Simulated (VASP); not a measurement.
# NbCrP: cell size against the level of theory, part 2 of 5

How close do the usual functionals, with and without dispersion, come to the cell of NbCrP? The start is a computed cell from the Materials Project.

VASP 6.6.1, plane waves and PAW; the level of theory is named at each step.

So far: Starting point; Relaxation with LDA.

**2. Relaxation with LDA (continued)**

Level of this step: LDA, spin-polarised from a ferromagnetic start; plane waves and PAW (Nb_sv, Cr_pv, P) (VASP).

OUTCAR, selected parts (step 2):

```text
ion  position               nearest neighbor table
   1  0.530  0.250  0.827-  12 2.61  12 2.61  11 2.62  11 2.62  10 2.71   7 2.83   7 2.83   5 2.86
                             5 2.86   8 2.97   6 3.00
   2  0.030  0.250  0.673-  11 2.61  11 2.61  12 2.62  12 2.62   9 2.71   5 2.83   5 2.83   7 2.86
                             7 2.86   6 2.97   8 3.00
   3  0.970  0.750  0.327-   9 2.61   9 2.61  10 2.62  10 2.62  11 2.71   8 2.83   8 2.83   6 2.86
                             6 2.86   7 2.97   5 3.00
   4  0.470  0.750  0.173-  10 2.61  10 2.61   9 2.62   9 2.62  12 2.71   6 2.83   6 2.83   8 2.86
                             8 2.86   5 2.97   7 3.00
   5  0.357  0.750  0.562-   9 2.33   9 2.33  11 2.40  12 2.42   8 2.69   8 2.69   2 2.83   2 2.83
                             1 2.86   1 2.86   4 2.97   3 3.00
   6  0.143  0.250  0.062-  12 2.33  12 2.33  10 2.40   9 2.42   7 2.69   7 2.69   4 2.83   4 2.83
                             3 2.86   3 2.86   2 2.97   1 3.00
   7  0.857  0.750  0.938-  10 2.33  10 2.33  12 2.40  11 2.42   6 2.69   6 2.69   1 2.83   1 2.83
                             2 2.86   2 2.86   3 2.97   4 3.00
   8  0.643  0.250  0.438-  11 2.33  11 2.33   9 2.40  10 2.42   5 2.69   5 2.69   3 2.83   3 2.83
                             4 2.86   4 2.86   1 2.97   2 3.00
   9  0.270  0.250  0.371-   5 2.33   5 2.33   8 2.40   6 2.42   3 2.61   3 2.61   4 2.62   4 2.62
                             2 2.71
  10  0.770  0.250  0.129-   7 2.33   7 2.33   6 2.40   8 2.42   4 2.61   4 2.61   3 2.62   3 2.62
                             1 2.71
  11  0.730  0.750  0.629-   8 2.33   8 2.33   5 2.40   7 2.42   2 2.61   2 2.61   1 2.62   1 2.62
                             3 2.71
  12  0.230  0.750  0.871-   6 2.33   6 2.33   7 2.40   5 2.42   1 2.61   1 2.61   2 2.62   2 2.62
                             4 2.71

  LATTYP: Found a simple orthorhombic cell.
 ALAT       =     3.5360822200
 B/A-ratio  =     1.7783677865
 C/A-ratio  =     2.0987539709

 Subroutine GETGRP returns: Found  8 space group operations
 (whereof  2 operations were pure point group operations)

The static configuration has the point symmetry S_2 .
 The point group associated with its full space group is D_2h.

 Found     24 irreducible k-points:

   k-points           NKPTS =     24   k-points in BZ     NKDIM =     24   number of bands    NBANDS=     87

   dimension x,y,z NGX =    48 NGY =   28 NGZ =   56
   dimension x,y,z NGXF=    96 NGYF=   56 NGZF=  112

   ENCUT  =  520.0 eV  38.22 Ry    6.18 a.u.  11.69  6.57 13.80*2*pi/ulx,y,z

   NELECT =     120.0000    total number of electrons

 k-points in reciprocal lattice and weights: Automatic mesh
   0.00000000  0.00000000  0.00000000       0.014
   0.25000000  0.00000000  0.00000000       0.028
   0.50000000  0.00000000  0.00000000       0.014
   0.00000000  0.16666667  0.00000000       0.028
   0.25000000  0.16666667  0.00000000       0.056
   0.50000000  0.16666667  0.00000000       0.028
   0.00000000  0.33333333  0.00000000       0.028
   0.25000000  0.33333333  0.00000000       0.056
   0.50000000  0.33333333  0.00000000       0.028
[...]
0.25000000  0.50000000  0.33333333       0.056
   0.50000000  0.50000000  0.33333333       0.028

 average (electrostatic) potential at core
       1 -75.7636       2 -75.7636       3 -75.7636       4 -75.7636       5 -63.2610
       6 -63.2610       7 -63.2610       8 -63.2610       9 -76.1656      10 -76.1656
      11 -76.1656      12 -76.1656

 E-fermi :  12.6348

 spin component 1
 k-point     1 :       0.0000    0.0000    0.0000
  band No.  band energies     occupation
    ...
     56      11.5783      1.00000
     57      11.6217      1.00000
     58      11.8081      1.00000
     59      12.2441      0.99960
     60      12.5134      0.91888
     61      12.7207      0.15208
     62      12.7545      0.08366
     63      12.7844      0.04781
     64      13.0136      0.00051
     65      13.4194      0.00000
    ...

 k-point     2 :       0.2500    0.0000    0.0000
  band No.  band energies     occupation
    ...
     57      11.4830      1.00000
     58      12.1028      0.99998
     59      12.1491      0.99994
     60      12.2633      0.99941
     61      12.5296      0.89122
     62      12.9677      0.00128
     63      13.0325      0.00035
     64      13.1163      0.00007
     65      13.2237      0.00001
     66      13.4236      0.00000
    ...

 k-point     3 :       0.5000    0.0000    0.0000
  band No.  band energies     occupation
    ...
     58      12.1103      0.99997
     59      12.2908      0.99897
     60      12.2908      0.99897
     61      12.5810      0.74592
     62      12.5810      0.74592
     63      12.6955      0.22897
     64      12.6955      0.22897
     65      13.5386      0.00000
     66      13.5386      0.00000
     67      13.8548      0.00000
    ...

 k-point     4 :       0.0000    0.1667    0.0000
  band No.  band energies     occupation
    ...
     57      11.6647      1.00000
     58      11.7999      1.00000
     59      12.3437      0.99705
     60      12.4794      0.95722
     61      12.5421      0.86469
     62      12.8784      0.00760
     63      13.0808      0.00013
     64      13.1530      0.00003
     65      13.2621      0.00000
     66      13.6860      0.00000
    ...

 k-point     5 :       0.2500    0.1667    0.0000
  band No.  band energies     occupation
    ...
     57      11.7056      1.00000
     58      11.8275      1.00000
     59      12.4180      0.98707
     60      12.4469      0.97719
     61      12.6224      0.56155
     62      12.9054      0.00445
     63      12.9641      0.00138
     64      13.2880      0.00000
     65      13.3159      0.00000
     66      13.4259      0.00000
    ...

 k-point     6 :       0.5000    0.1667    0.0000
  band No.  band energies     occupation
    ...
     56      11.2904      1.00000
     57      11.9720      1.00000
     58      11.9720      1.00000
     59      12.3213      0.99811
     60      12.3213      0.99811
     61      12.8849      0.00667
     62      12.8849      0.00667
     63      12.9176      0.00348
     64      12.9176      0.00348
     65      13.5336      0.00000
    ...

  Total       -0.0684364     -0.0794809     -0.0329286      0.0000000      0.0000000      0.0000000
  in kB       -0.7071883     -0.8213162     -0.3402681      0.0000000      0.0000000      0.0000000
  external PRESSURE =      -0.6229242 kB  Pullay stress =       0.0000000 kB

  energy-cutoff  :      520.00
  volume of cell :      155.05
      direct lattice vectors                 reciprocal lattice vectors
     6.072470595  0.000000000  0.000000000     0.164677619  0.000000000  0.000000000
    -0.000000000  3.546602331  0.000000000    -0.000000000  0.281960002  0.000000000
     0.000000000  0.000000000  7.199209497     0.000000000  0.000000000  0.138904139

 POSITION                                       TOTAL-FORCE (eV/Angst)
 -----------------------------------------------------------------------------------
      3.24643      0.88665      5.95359        -0.003348     -0.000000     -0.007643
      0.21019      0.88665      4.84523        -0.003348     -0.000000      0.007643
      5.86228      2.65995      2.35398         0.003348      0.000000     -0.007643
      2.82604      2.65995      1.24562         0.003348      0.000000      0.007643
      2.22685      2.65995      3.96541         0.001729      0.000000     -0.000697
      0.80939      0.88665      0.36581        -0.001729     -0.000000     -0.000697
      5.26308      2.65995      6.83340         0.001729      0.000000      0.000697
      3.84562      0.88665      3.23379        -0.001729     -0.000000      0.000697
      1.60100      0.88665      2.61879         0.007746      0.000000      0.000129
      4.63724      0.88665      0.98081         0.007746      0.000000     -0.000129
      4.47147      2.65995      4.58042        -0.007746     -0.000000     -0.000129
      1.43523      2.65995      6.21840        -0.007746     -0.000000      0.000129
 -----------------------------------------------------------------------------------
    total drift:                                0.000228      0.000000     -0.000178

  FREE ENERGIE OF THE ION-ELECTRON SYSTEM (eV)
  ---------------------------------------------------
  free  energy   TOTEN  =      -121.5517018716 eV

  energy  without entropy=     -121.4497926626  energy(sigma->0) =     -121.50074727

 reached required accuracy - stopping structural energy minimisation

 total charge
# of ion       s       p       d       tot
------------------------------------------
    1        2.163   6.035   2.549  10.748
    2        2.163   6.035   2.549  10.748
    3        2.163   6.035   2.549  10.748
    4        2.163   6.035   2.549  10.748
    5        0.327   6.415   4.439  11.181
    6        0.327   6.415   4.439  11.181
    7        0.327   6.415   4.439  11.181
    8        0.327   6.415   4.439  11.181
    9        0.988   1.556   0.000   2.545
   10        0.988   1.556   0.000   2.545
   11        0.988   1.556   0.000   2.545
   12        0.988   1.556   0.000   2.545
--------------------------------------------------
tot         13.918  56.024  27.952  97.894

 magnetization (x)
# of ion       s       p       d       tot
------------------------------------------
    1       -0.000  -0.000  -0.000  -0.000
    2       -0.000  -0.000  -0.000  -0.000
    3       -0.000  -0.000  -0.000  -0.000
    4       -0.000  -0.000  -0.000  -0.000
    5        0.000  -0.000   0.000   0.000
    6        0.000  -0.000   0.000   0.000
    7        0.000  -0.000   0.000   0.000
    8        0.000  -0.000   0.000   0.000
    9        0.000   0.000   0.000   0.000
   10        0.000   0.000   0.000   0.000
   11        0.000   0.000   0.000   0.000
   12        0.000   0.000   0.000   0.000
--------------------------------------------------
tot          0.000  -0.000   0.000   0.000

[... 1 further part left out ...]
```

CONTCAR:

```
NbCrP
   1.00000000000000
     6.0724705946223931    0.0000000000000000    0.0000000000000000
    -0.0000000000000000    3.5466023311480543    0.0000000000000000
     0.0000000000000000    0.0000000000000000    7.1992094974354321
  Nb              Cr              P
     4     4     4
Direct
     0.5346140738022360    0.2500000000000000    0.8269778512447389
     0.0346140738022360    0.2500000000000000    0.6730221487552611
     0.9653859261977640    0.7500000000000000    0.3269778412447381
     0.4653859261977640    0.7500000000000000    0.1730221587552620
     0.3667117029415634    0.7500000000000000    0.5508125430871806
     0.1332882970584365    0.2500000000000000    0.0508125430871804
     0.8667117029415637    0.7500000000000000    0.9491874569128194
     0.6332882970584363    0.2500000000000000    0.4491874569128197
     0.2636494121082286    0.2500000000000000    0.3637609028967480
     0.7636494121082285    0.2500000000000000    0.1362390971032521
     0.7363505878917715    0.7500000000000000    0.6362390971032521
     0.2363505878917714    0.7500000000000000    0.8637609028967479
```

The moments of the start collapse, so the state is non-magnetic; other starts or orders were not tried. The k-mesh is coarse for a metal. The PAW data sets were made with PBE, though LDA sets exist; this is a small mismatch. The run keeps the 8 symmetry operations of its start, so it cannot find a distortion of lower symmetry.

The steps of the relaxation (22 of 30):

| step | energy less that of the first step (eV) | largest force (eV/Å) | pressure (GPa) | volume (Å³) |
| --- | --- | --- | --- | --- |
| 1 | 0.0000 | 0.3139 | -13.44 | 165.03 |
| 2 | 1.2170 | 0.4427 | 35.76 | 138.98 |
| 4 | -0.3828 | 0.3456 | -0.04 | 154.82 |
| 5 | -0.3829 | 0.3428 | 0.31 | 154.62 |
| 7 | -0.4169 | 0.2840 | 0.77 | 154.47 |
| 8 | -0.4336 | 0.2127 | -0.47 | 155.20 |
| 9 | -0.4409 | 0.1558 | -1.97 | 156.10 |
| 11 | -0.4649 | 0.1459 | 0.33 | 154.72 |
| 12 | -0.4684 | 0.1186 | 0.23 | 154.78 |
| 13 | -0.4749 | 0.1133 | 0.00 | 154.96 |
| 15 | -0.4778 | 0.0688 | 0.07 | 154.98 |
| 16 | -0.4786 | 0.0534 | 0.21 | 154.92 |
| 18 | -0.4791 | 0.0362 | -0.24 | 155.16 |
| 19 | -0.4794 | 0.0219 | -0.12 | 155.08 |
| 20 | -0.4795 | 0.0252 | -0.05 | 155.03 |
| 22 | -0.4796 | 0.0152 | 0.12 | 154.94 |
| 23 | -0.4797 | 0.0165 | 0.08 | 154.99 |
| 24 | -0.4797 | 0.0184 | -0.03 | 155.08 |
| 26 | -0.4797 | 0.0161 | -0.02 | 155.02 |
| 27 | -0.4797 | 0.0163 | 0.00 | 155.03 |
| 29 | -0.4797 | 0.0134 | -0.04 | 155.05 |
| 30 | -0.4798 | 0.0083 | -0.06 | 155.05 |

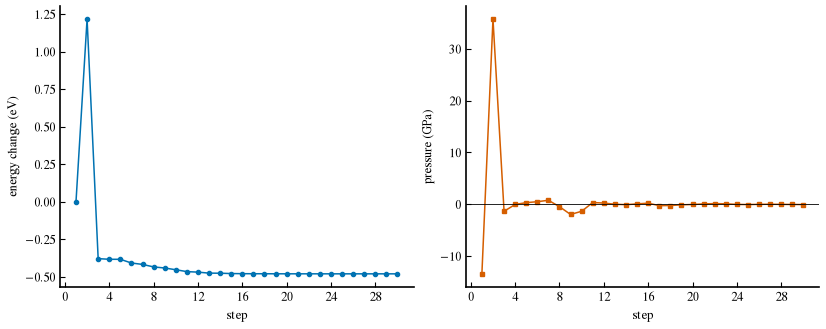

Energy and pressure along the relaxation.

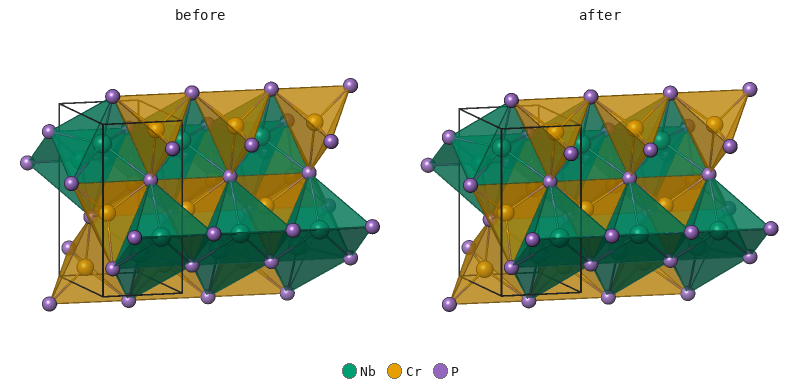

Before and after, at one scale.

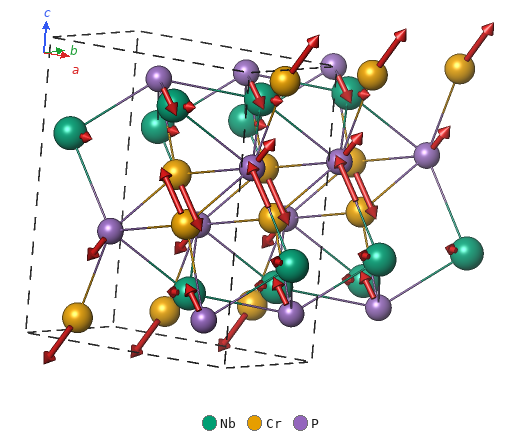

Displacements in the relaxation, exaggerated, measured against the changing cell; the longest in the cell stands for 0.10 Å. 1×3×1 cells are drawn.

| conventional cell, symmetrised | before | after | change |
| --- | --- | --- | --- |
| a (Å) | 6.288 | 6.072 | -3.4 % |
| b (Å) | 3.536 | 3.547 | +0.3 % |
| c (Å) | 7.421 | 7.199 | -3.0 % |
| volume (Å³/atom) | 13.75 | 12.92 | -6.0 % |

The atoms that moved most (Å, as changes of fractional coordinates times the final cell):

| atom | dx | dy | dz | length |
| --- | --- | --- | --- | --- |
| Cr6 | -0.059 | 0.000 | -0.082 | 0.101 |
| Cr7 | 0.059 | 0.000 | 0.082 | 0.101 |
| Cr8 | -0.059 | 0.000 | 0.082 | 0.101 |
| Cr5 | 0.059 | 0.000 | -0.082 | 0.101 |
| P9 | -0.038 | 0.000 | -0.049 | 0.062 |
| P10 | -0.038 | 0.000 | 0.049 | 0.062 |
| P12 | 0.038 | 0.000 | -0.049 | 0.062 |
| P11 | 0.038 | 0.000 | 0.049 | 0.062 |

Final coordinates:

```xyz
12
Lattice="6.0725 0.0000 0.0000 0.0000 3.5466 0.0000 0.0000 0.0000 7.1992" Properties=species:S:1:pos:R:3 pbc="T T T"
Nb    3.2464    0.8867    5.9536
Nb    0.2102    0.8867    4.8452
Nb    5.8623    2.6600    2.3540
Nb    2.8260    2.6600    1.2456
Cr    2.2268    2.6600    3.9654
Cr    0.8094    0.8867    0.3658
Cr    5.2631    2.6600    6.8334
Cr    3.8456    0.8867    3.2338
P     1.6010    0.8867    2.6188
P     4.6372    0.8867    0.9808
P     4.4715    2.6600    4.5804
P     1.4352    2.6600    6.2184
```

Numbers from this step:

| Property | Result |
| --- | --- |
| electrons | 120 |
| bands | 87 |
| irreducible k-points | 24 |
| symmetry operations | 8 |
| free energy (TOTEN) | -121.5517 eV |
| energy at zero smearing | -121.5007 eV |
| Fermi energy | 12.63 eV |
| pressure | -0.06229 GPa |
| metallic | yes |
| SCF cycles over all ionic steps | 242 |

The spin moment in the PAW sphere vanishes on all atoms.

It ends with a largest force of 0.008 eV/Å and a pressure of -0.06 GPa. The conventional cell has a = 6.072, b = 3.547 and c = 7.199 Å. The moments are lost on the way, which shrinks a magnet's cell; a magnetic solution may have been missed.

Measured cost of this study's runs, whether or not they are used above (VASP, cell relaxation, NbCrP, 12 atoms, k-mesh 4×6×3, cutoff 520 eV), all on 8 MPI ranks of AMD EPYC 9R45 (Zen 5), shared host:

| level | wall time |
| --- | --- |
| LDA, spin-polarised | 22 min |
| PBEsol, spin-polarised | 11 min |
| r2SCAN, spin-polarised | 25 min |
| r2SCAN+rVV10, spin-polarised | 32 min |
| PBEsol+D3(BJ), spin-polarised | 25 min |
| BLYP+D3(BJ), spin-polarised | 16 min |
| AM05, spin-polarised | 15 min |

[end of part 2 of 5]

[Lines on the potential files, build, host, timing and source positions are cut from VASP's logs without a mark.]

[Logs are printed without paths, hosts, clocks, repeated set-up lines and the standing remarks that a program may print on its own settings, such as how far it seeks lower states.]

[Hosts, paths, dates, database ids (printed as entryN), source tags and the programs' standing remarks are cut or masked in the printed files.]

[A measured line is paired with the nearest computed mode of its activity, which favours agreement.]

[In band tables of VASP the shares of atoms and orbitals are scaled to a sum of 1 inside the atoms' spheres.]
